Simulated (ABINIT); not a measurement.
## CaS (Oldhamite): G0W0 in ABINIT against the k mesh

How does the gap of CaS (Oldhamite) converge in the k mesh?

Method: LDA and many-body steps on it, plane waves, in ABINIT 10.8.3.

The database entry behind the starting cell differs from later determinations by our own check (0.1 to 0.3 % short, probably kX units), so it need not match the best structure at ambient conditions.

## Step 1: The starting structure

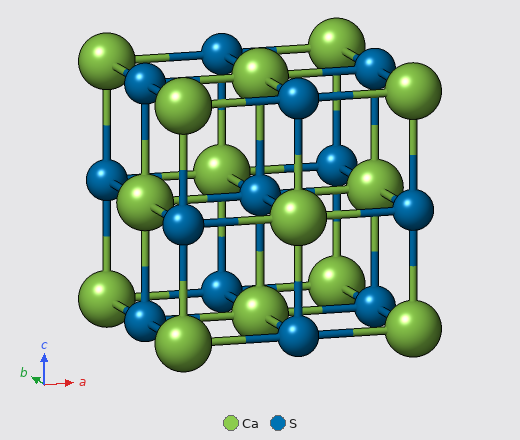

The cell as given, slightly off an axis (calcium green, sulfur blue). This picture shows the conventional cell, with its axes. Some periodic images of atoms are drawn too.

The cell and positions come from the Crystallography Open Database and are kept as given unless a step says otherwise.

## Step 2: Empty states on the mesh, 4×4×4 mesh, 120 bands

This step: ABINIT 10.8.3; DFT, LDA, plane waves, norm-conserving pseudopotentials.

The sums over transitions need many empty states on a uniform mesh; this step solves for them.

File run.abi:

```
acell 3*1.0 Angstrom
rprim 
  -0.000000000000 2.843000000000 2.843000000000
  2.843000000000 -0.000000000000 2.843000000000
  2.843000000000 2.843000000000 -0.000000000000
ntypat 2
znucl 20 16
natom 2
typat 1 2
xred 
  0.000000000000 0.000000000000 0.000000000000
  0.500000000000 0.500000000000 0.500000000000
pp_dirpath "pseudos"
pseudos "Ca.upf, S.upf"
ecut 30
ngkpt 4 4 4
nshiftk 1
shiftk 0 0 0
kptopt 1
chksymbreak 0
irdden 1
istwfk *1
nband 120
prtvol 0
optdriver 6
gwr_task "HDIAGO"
paral_kgb 0
occopt 1
indata_prefix "in"
outdata_prefix "out"
tmpdata_prefix "tmp"
```

Launch:

```console
OMP_NUM_THREADS=1 mpirun -n 4 abinit run.abi > log
```

Numbers of over 12 decimals in the logs are rounded to 6 here.

The log of the run:

```text
.Version 10.8.3 of ABINIT. v10.8.2 released Aug 2026.

 Symmetries : space group Fm -3 m (#225); Bravais cF (face-center cubic)
[... echo of the input left out ...]
== DATASET  1 ==================================================================
-   mpi_nproc: 4, omp_nthreads: 1 (-1 if OMP is not activated)

--- !DatasetInfo
iteration_state: {dtset: 1, }
dimensions: {natom: 2, nkpt: 8, mband: 120, nsppol: 1, nspinor: 1, nspden: 1, mpw: 2468, }
cutoff_energies: {ecut:  30.0, pawecutdg:  -1.0, }
[...]
Indirect band gap semiconductor
 Fundamental gap:     2.141 (eV)
   VBM:     4.004 (eV) at k: [ 0.0000E+00,  0.0000E+00,  0.0000E+00]
   CBM:     6.144 (eV) at k: [ 5.0000E-01,  5.0000E-01,  0.0000E+00]
 Direct gap:         2.965 (eV) at k: [ 5.0000E-01,  5.0000E-01,  0.0000E+00]

== END DATASET(S) ==============================================================
================================================================================

 -outvars: echo values of variables after computation  --------
           etotal      0.0000000000E+00
            nband         120
             nkpt           8
          spgroup         225
 [... the other variables as echoed above ...]

 Calculation completed.
```

Wall time 58 s (4 MPI ranks of Arm Neoverse N1, shared host); peak memory 1.5 GiB.

This step gave:

* gap: 2.141 eV
* k of the valence top: 0, 0, 0
* k of the conduction bottom: 0.5, 0.5, 0
* least direct gap: 2.965 eV
* k points computed: 8
* lowest point of the top converged band, above the valence top: 85.6003 eV

On this mesh the gap is 2.141 eV.

The density comes from a self-consistent run that is not shown.

## Step 3: Empty states on the mesh, 2×2×2 mesh, 38 bands

Edit run.abi of step 2 so:

```diff
@@ -15,3 +15,3 @@
 ecut 30
-ngkpt 4 4 4
+ngkpt 2 2 2
 nshiftk 1
@@ -20,10 +20,10 @@
 chksymbreak 0
+iscf -2
 irdden 1
 istwfk *1
-nband 120
+nband 38
+nbdbuf 4
+tolwfr 1e-09
+nstep 60
 prtvol 0
-optdriver 6
-gwr_task "HDIAGO"
-paral_kgb 0
-occopt 1
 indata_prefix "in"
```

The log of the run:

```text
.Version 10.8.3 of ABINIT. v10.8.2 released Aug 2026.

 Symmetries : space group Fm -3 m (#225); Bravais cF (face-center cubic)
[... echo of the input left out ...]
== DATASET  1 ==================================================================
-   mpi_nproc: 4, omp_nthreads: 1 (-1 if OMP is not activated)
-    --> not optimal distribution: autoparal keyword recommended in input file <--

--- !DatasetInfo
iteration_state: {dtset: 1, }
dimensions: {natom: 2, nkpt: 3, mband: 38, nsppol: 1, nspinor: 1, nspden: 1, mpw: 2452, }
cutoff_energies: {ecut:  30.0, pawecutdg:  -1.0, }
[...]
0.62585    0.62585    0.73260    0.73260    0.74893    0.74893    0.74893    1.02217
   1.07545    1.07545    1.07545    1.11054    1.11054    1.11054    1.13474    1.13474
   1.19877    1.19877    1.19877    1.52723    1.61663    1.61994
 prteigrs : prtvol=0 or 1, do not print more k-points.

== END DATASET(S) ==============================================================
================================================================================

 -outvars: echo values of variables after computation  --------
            nband          38
             nkpt           3
          spgroup         225
 [... the other variables as echoed above ...]

 Calculation completed.
```

Wall time 6.3 s (4 MPI ranks); peak memory 0.24 GiB.

This step gave:

* gap: 2.141 eV
* k of the valence top: 0, 0, 0
* k of the conduction bottom: 0.5, 0.5, 0
* least direct gap: 2.965 eV
* k points computed: 3
* lowest point of the top converged band, above the valence top: 28.62 eV

On this mesh the gap is 2.141 eV.

## Step 4: Empty states on the mesh, 6×6×6 mesh, 38 bands

Edit run.abi of step 3 so:

```diff
@@ -15,3 +15,3 @@
 ecut 30
-ngkpt 2 2 2
+ngkpt 6 6 6
 nshiftk 1
```

The log of the run:

```text
.Version 10.8.3 of ABINIT. v10.8.2 released Aug 2026.

 Symmetries : space group Fm -3 m (#225); Bravais cF (face-center cubic)
[... echo of the input left out ...]
== DATASET  1 ==================================================================
-   mpi_nproc: 4, omp_nthreads: 1 (-1 if OMP is not activated)

--- !DatasetInfo
iteration_state: {dtset: 1, }
dimensions: {natom: 2, nkpt: 16, mband: 38, nsppol: 1, nspinor: 1, nspden: 1, mpw: 2457, }
cutoff_energies: {ecut:  30.0, pawecutdg:  -1.0, }
[...]
0.62585    0.62585    0.73260    0.73260    0.74893    0.74893    0.74893    1.02217
   1.07545    1.07545    1.07545    1.11054    1.11054    1.11054    1.13474    1.13474
   1.19877    1.19877    1.19877    1.52723    1.61663    1.61994
 prteigrs : prtvol=0 or 1, do not print more k-points.

== END DATASET(S) ==============================================================
================================================================================

 -outvars: echo values of variables after computation  --------
            nband          38
             nkpt          16
          spgroup         225
 [... the other variables as echoed above ...]

 Calculation completed.
```

It took 17 s on 4 MPI ranks; peak memory 0.27 GiB; 64 s of CPU time.

Numbers from this step:

| Item | Value |
| --- | --- |
| gap | 2.141 eV |
| k of the valence top | 0, 0, 0 |
| k of the conduction bottom | 0.5, 0.5, 0 |
| least direct gap | 2.965 eV |
| k points computed | 16 |
| lowest point of the top converged band, above the valence top | 28.62 eV |

On this mesh the gap is 2.141 eV.

## Step 5: Screening, 2×2×2 mesh, 34 bands, screening to 106.1 eV

The RPA dielectric matrix is built and inverted for each q.

This step: RPA screening on LDA, plane waves, norm-conserving pseudopotentials.

Edit run.abi of step 4 so:

```diff
@@ -15,3 +15,3 @@
 ecut 30
-ngkpt 6 6 6
+ngkpt 2 2 2
 nshiftk 1
@@ -20,10 +20,11 @@
 chksymbreak 0
-iscf -2
-irdden 1
 istwfk *1
-nband 38
-nbdbuf 4
-tolwfr 1e-09
-nstep 60
-prtvol 0
+occopt 1
+irdwfk 1
+optdriver 3
+nband 34
+ecuteps 3.9
+inclvkb 2
+awtr 1
+symchi 1
 indata_prefix "in"
```

The log of the run:

```text
.Version 10.8.3 of ABINIT. v10.8.2 released Aug 2026.

 Symmetries : space group Fm -3 m (#225); Bravais cF (face-center cubic)
[... echo of the input left out ...]
== DATASET  1 ==================================================================
-   mpi_nproc: 4, omp_nthreads: 1 (-1 if OMP is not activated)

--- !DatasetInfo
iteration_state: {dtset: 1, }
dimensions: {natom: 2, nkpt: 3, mband: 34, nsppol: 1, nspinor: 1, nspden: 1, mpw: 2452, }
cutoff_energies: {ecut:  30.0, pawecutdg:  -1.0, }
electrons: {nelect:   1.60000000E+01, charge:   0.00000000E+00, occopt:   1.00000000E+00, tsmear:   1.00000000E-02, }

 SCREENING: Calculation of the susceptibility and dielectric matrices

 Based on a program developped by R.W. Godby, V. Olevano, G. Onida, and L. Reining.
 Incorporated in ABINIT by V. Olevano, G.-M. Rignanese, and M. Torrent.
.Using double precision arithmetic ; gwpc =  8

[... cell and pseudopotentials left out ...]
--------------------------------------------------------------------------------

 ==== K-mesh for the wavefunctions ====
 Number of points in the irreducible wedge :     3
[... list of points left out ...]
 Together with 48 symmetry operations and time-reversal symmetry
 yields     8 points in the full Brillouin Zone.

 ==== Q-mesh for the screening function ====
 Number of points in the irreducible wedge :     3
[... list of points left out ...]
 Together with 48 symmetry operations and time-reversal symmetry
 yields     8 points in the full Brillouin Zone.

 setmesh: FFT mesh size selected  =    25x   25x   25
          total number of points  =        15625

 vcoul_init : cutoff-mode = AUXILIARY_FUNCTION
 q-points for optical limit:   1
     1)      0.000010    0.000020    0.000030

- screening: taking advantage of time-reversal symmetry
- Maximum band index for partially occupied states nbvw = 8
- Remaining bands to be divided among processors   nbcw = 26
- Number of bands treated by each node ~6

 Number of electrons calculated from density =   16.0000; Expected =   16.0000
 average of density, n =  0.051590
 r_s =    1.6664
 omega_plasma =   21.9097 [eV]

 calculating chi0 at frequencies [eV] :
  1    0.000000E+00    0.000000E+00
  2    0.000000E+00    2.190973E+01

--------------------------------------------------------------------------------
  q-point number  1        q = ( 0.000000, 0.000000, 0.000000) [r.l.u.]
--------------------------------------------------------------------------------
[... chi0 elements left out ...]
 For q-point:  0.000010 0.000020 0.000030
  dielectric constant =   9.7644
  dielectric constant without local fields =  11.4542

  Average fulfillment of the sum rule on Im[epsilon] for q-point    1 :     45.65  [%]
[... wings left out ...]
  q-point number  2        q = ( 0.500000, 0.000000, 0.000000) [r.l.u.]
--------------------------------------------------------------------------------
[... chi0 elements left out ...]
  Average fulfillment of the sum rule on Im[epsilon] for q-point    2 :     59.04  [%]

 [... 1 further q-points ...]
```

It took 3.7 s on 4 MPI ranks; peak memory 0.3 GiB; 14 s of CPU time.

Numbers from this step:

```
ε∞ with local fields, on this mesh, along the program's q direction : 9.764
the same without local fields                                       : 11.45
plasma frequency                                                    : 21.91 eV
plane waves in the screening matrix                                 : 113
```

Local fields lower ε∞ by 15 %. On a Γ-centred mesh this coarse the value itself is usually too large, while a short band sum pulls it down.

## Step 6: 2×2×2

This step: G0W0 on LDA, plane waves, norm-conserving pseudopotentials.

Edit run.abi of step 5 so:

```diff
@@ -23,8 +23,17 @@
 irdwfk 1
-optdriver 3
+optdriver 4
 nband 34
+gwcalctyp 0
+ecutsigx 30
+symsigma 1
+nkptgw 2
+kptgw 
+  0.0000000000 0.0000000000 0.0000000000
+  0.5000000000 0.5000000000 0.0000000000
+bdgw 
+  6 12
+  7 10
 ecuteps 3.9
-inclvkb 2
-awtr 1
-symchi 1
+irdscr 1
+ppmodel 1
 indata_prefix "in"
```

The log of the run:

```text
.Version 10.8.3 of ABINIT. v10.8.2 released Aug 2026.

 Symmetries : space group Fm -3 m (#225); Bravais cF (face-center cubic)
[... echo of the input left out ...]
== DATASET  1 ==================================================================
-   mpi_nproc: 4, omp_nthreads: 1 (-1 if OMP is not activated)

--- !DatasetInfo
iteration_state: {dtset: 1, }
dimensions: {natom: 2, nkpt: 3, mband: 34, nsppol: 1, nspinor: 1, nspden: 1, mpw: 2452, }
cutoff_energies: {ecut:  30.0, pawecutdg:  -1.0, }
electrons: {nelect:   1.60000000E+01, charge:   0.00000000E+00, occopt:   1.00000000E+00, tsmear:   1.00000000E-02, }

 SIGMA: Calculation of the GW corrections

 Based on a program developped by R.W. Godby, V. Olevano, G. Onida, and L. Reining.
 Incorporated in ABINIT by V. Olevano, G.-M. Rignanese, and M. Torrent.
.Using double precision arithmetic ; gwpc =  8

[... cell and pseudopotentials left out ...]
--------------------------------------------------------------------------------

 ==== K-mesh for the wavefunctions ====
 Number of points in the irreducible wedge :     3
[... list of points left out ...]
 Together with 48 symmetry operations and time-reversal symmetry
 yields     8 points in the full Brillouin Zone.

 ==== Q-mesh for screening function ====
 Number of points in the irreducible wedge :     3
[... list of points left out ...]
 Together with 48 symmetry operations and time-reversal symmetry
 yields     8 points in the full Brillouin Zone.

 vcoul_init : cutoff-mode = AUXILIARY_FUNCTION
 q-points for optical limit:   1
     1)      0.000010    0.000020    0.000030
 setmesh: FFT mesh size selected  =    40x   40x   40
          total number of points  =        64000

 Number of electrons calculated from density =   16.0000; Expected =   16.0000
 average of density, n =  0.051590
 r_s =    1.6664
 omega_plasma =   21.9097 [eV]

 === KS Band Gaps ===
  >>>> For spin  1
   Minimum direct gap =   2.9650 [eV], located at k-point      :   0.5000  0.5000  0.0000
   Fundamental gap    =   2.1409 [eV], Top of valence bands at :   0.0000  0.0000  0.0000
                                       Bottom of conduction at :   0.5000  0.5000  0.0000
 SIGMA fundamental parameters:
 PLASMON POLE MODEL  1
 number of plane-waves for SigmaX                 2421
 number of plane-waves for SigmaC and W            113
 number of plane-waves for wavefunctions          2421
 number of bands                                    34
 number of independent spin polarizations            1
 number of spinorial components                      1
 number of k-points in IBZ                           3
 number of q-points in IBZ                           3
 number of symmetry operations                      48
 number of k-points in BZ                            8
 number of q-points in BZ                            8
 number of frequencies for dSigma/dE                 9
 frequency step for dSigma/dE [eV]                0.25
 number of omega for Sigma on real axis              0
 max omega for Sigma on real axis  [eV]           0.00
 zcut for avoiding poles [eV]                     0.10

 EPSILON^-1 parameters (SCR file):
 dimension of the eps^-1 matrix on file            113
 dimension of the eps^-1 matrix used               113
 number of plane-waves for wavefunctions          2421
 number of bands                                    34
 number of q-points in IBZ                           3
 number of frequencies                               2
 number of real frequencies                          1
 number of imag frequencies                          1

 matrix elements of self-energy operator (all in [eV])

 Perturbative Calculation

--- !SelfEnergy_ee
iteration_state: {dtset: 1, }
kpoint     : [   0.000,    0.000,    0.000, ]
spin       : 1
KS_gap     :    3.902
QP_gap     :    5.252
Delta_QP_KS:    1.349
data: !SigmaeeData |
     Band     E0 <VxcDFT>   SigX SigC(E0)      Z dSigC/dE  Sig(E)    E-E0       E
        6   4.004 -13.103 -16.082   2.756   0.791  -0.264 -13.279  -0.176   3.827
        7   4.004 -13.103 -16.082   2.756   0.791  -0.264 -13.279  -0.176   3.827
        8   4.004 -13.103 -16.082   2.756   0.791  -0.264 -13.279  -0.176   3.827
        9   7.906  -9.778  -4.538  -3.810   0.820  -0.220  -8.606   1.173   9.079
       10   7.968 -12.315  -5.877  -3.838   0.815  -0.226 -10.195   2.119  10.087
       11   7.968 -12.315  -5.877  -3.838   0.815  -0.226 -10.195   2.119  10.087
       12   7.968 -12.315  -5.877  -3.838   0.815  -0.226 -10.195   2.119  10.087

--- !SelfEnergy_ee
iteration_state: {dtset: 1, }
kpoint     : [   0.500,    0.500,    0.000, ]
spin       : 1
KS_gap     :    2.965
QP_gap     :    4.821
Delta_QP_KS:    1.857
data: !SigmaeeData |
     Band     E0 <VxcDFT>   SigX SigC(E0)      Z dSigC/dE  Sig(E)    E-E0       E
        7   3.180 -12.654 -15.736   2.763   0.791  -0.264 -12.906  -0.252   2.927
        8   3.180 -12.654 -15.736   2.763   0.791  -0.264 -12.906  -0.252   2.927
        9   6.144 -10.401  -4.901  -3.548   0.822  -0.216  -8.796   1.604   7.749
       10   9.468 -15.077  -7.962  -3.776   0.811  -0.233 -12.369   2.708  12.176

== END DATASET(S) ==============================================================
================================================================================

 -outvars: echo values of variables after computation  --------
           etotal      0.0000000000E+00
            nband          34
             nkpt           3
          spgroup         225
 [... the other variables as echoed above ...]

 Calculation completed.
```

Run time: 4.2 s. Hardware: 4 MPI ranks; peak memory 0.35 GiB; 15 s of CPU time.

Numbers from this step:

```
G0W0 gap on the points computed              : 3.922 eV
starting gap on the mesh                     : 2.141 eV
k of the valence top                         : 0, 0, 0
k of the conduction bottom                   : 0.5, 0.5, 0
Z at the valence top                         : 0.791
Z at the conduction bottom                   : 0.822
least direct G0W0 gap on the computed points : 4.822 eV
```

## Step 7: Screening, 4×4×4 mesh, 34 bands, screening to 106.1 eV

This step: RPA screening on LDA, plane waves, norm-conserving pseudopotentials.

Edit run.abi of step 6 so:

```diff
@@ -15,3 +15,3 @@
 ecut 30
-ngkpt 2 2 2
+ngkpt 4 4 4
 nshiftk 1
@@ -23,17 +23,8 @@
 irdwfk 1
-optdriver 4
+optdriver 3
 nband 34
-gwcalctyp 0
-ecutsigx 30
-symsigma 1
-nkptgw 2
-kptgw 
-  0.0000000000 0.0000000000 0.0000000000
-  0.5000000000 0.5000000000 0.0000000000
-bdgw 
-  6 12
-  7 10
 ecuteps 3.9
-irdscr 1
-ppmodel 1
+inclvkb 2
+awtr 1
+symchi 1
 indata_prefix "in"
```

The log of the run:

```text
.Version 10.8.3 of ABINIT. v10.8.2 released Aug 2026.

 Symmetries : space group Fm -3 m (#225); Bravais cF (face-center cubic)
[... echo of the input left out ...]
== DATASET  1 ==================================================================
-   mpi_nproc: 4, omp_nthreads: 1 (-1 if OMP is not activated)

--- !DatasetInfo
iteration_state: {dtset: 1, }
dimensions: {natom: 2, nkpt: 8, mband: 34, nsppol: 1, nspinor: 1, nspden: 1, mpw: 2468, }
cutoff_energies: {ecut:  30.0, pawecutdg:  -1.0, }
electrons: {nelect:   1.60000000E+01, charge:   0.00000000E+00, occopt:   1.00000000E+00, tsmear:   1.00000000E-02, }

 SCREENING: Calculation of the susceptibility and dielectric matrices

 Based on a program developped by R.W. Godby, V. Olevano, G. Onida, and L. Reining.
 Incorporated in ABINIT by V. Olevano, G.-M. Rignanese, and M. Torrent.
.Using double precision arithmetic ; gwpc =  8

[... cell and pseudopotentials left out ...]
--------------------------------------------------------------------------------

 ==== K-mesh for the wavefunctions ====
 Number of points in the irreducible wedge :     8
[... list of points left out ...]
 Together with 48 symmetry operations and time-reversal symmetry
 yields    64 points in the full Brillouin Zone.

 ==== Q-mesh for the screening function ====
 Number of points in the irreducible wedge :     8
[... list of points left out ...]
 Together with 48 symmetry operations and time-reversal symmetry
 yields    64 points in the full Brillouin Zone.

 setmesh: FFT mesh size selected  =    25x   25x   25
          total number of points  =        15625

 vcoul_init : cutoff-mode = AUXILIARY_FUNCTION
 q-points for optical limit:   1
     1)      0.000010    0.000020    0.000030

- screening: taking advantage of time-reversal symmetry
- Maximum band index for partially occupied states nbvw = 8
- Remaining bands to be divided among processors   nbcw = 26
- Number of bands treated by each node ~6

 Number of electrons calculated from density =   16.0000; Expected =   16.0000
 average of density, n =  0.051590
 r_s =    1.6664
 omega_plasma =   21.9097 [eV]

 calculating chi0 at frequencies [eV] :
  1    0.000000E+00    0.000000E+00
  2    0.000000E+00    2.190973E+01

--------------------------------------------------------------------------------
  q-point number  1        q = ( 0.000000, 0.000000, 0.000000) [r.l.u.]
--------------------------------------------------------------------------------
[... chi0 elements left out ...]
 For q-point:  0.000010 0.000020 0.000030
  dielectric constant =   5.4258
  dielectric constant without local fields =   6.3371

  Average fulfillment of the sum rule on Im[epsilon] for q-point    1 :     46.55  [%]
[... wings left out ...]
  q-point number  2        q = ( 0.250000, 0.000000, 0.000000) [r.l.u.]
--------------------------------------------------------------------------------
[... chi0 elements left out ...]
  Average fulfillment of the sum rule on Im[epsilon] for q-point    2 :     67.14  [%]

 [... 6 further q-points ...]
```

Run time: 12 s. Hardware: 4 MPI ranks; peak memory 0.43 GiB; 42 s of CPU time.

Numbers from this step:

```
ε∞ with local fields, on this mesh, along the program's q direction : 5.426
the same without local fields                                       : 6.337
plasma frequency                                                    : 21.91 eV
plane waves in the screening matrix                                 : 113
```

(Continued in part 2 of 2.)

[Paths, hosts, dates, memory and timing lines, banners, echoed tables and standing remarks are left out of the program output.]

[Logs are printed without paths, hosts, clocks, repeated set-up lines and the standing remarks that a program may print on its own settings, such as how far it seeks lower states.]

[Runs of the session that timed out or met a known fault of the program may be left out.]

[Hosts, paths, dates, database ids (printed as entryN), source tags and the programs' standing remarks are cut or masked in the printed files.]

[G0W0 gaps are taken among the corrected bands and points alone; a level outside them can change the order at an edge.]

[Where the unnamed code stands beside ABINIT at settings called matched, ABINIT's density can come from a denser mesh and the files from another edition; pairs whose starting gaps differed by over 0.03 eV were left out, so agreement reads better than it is.]
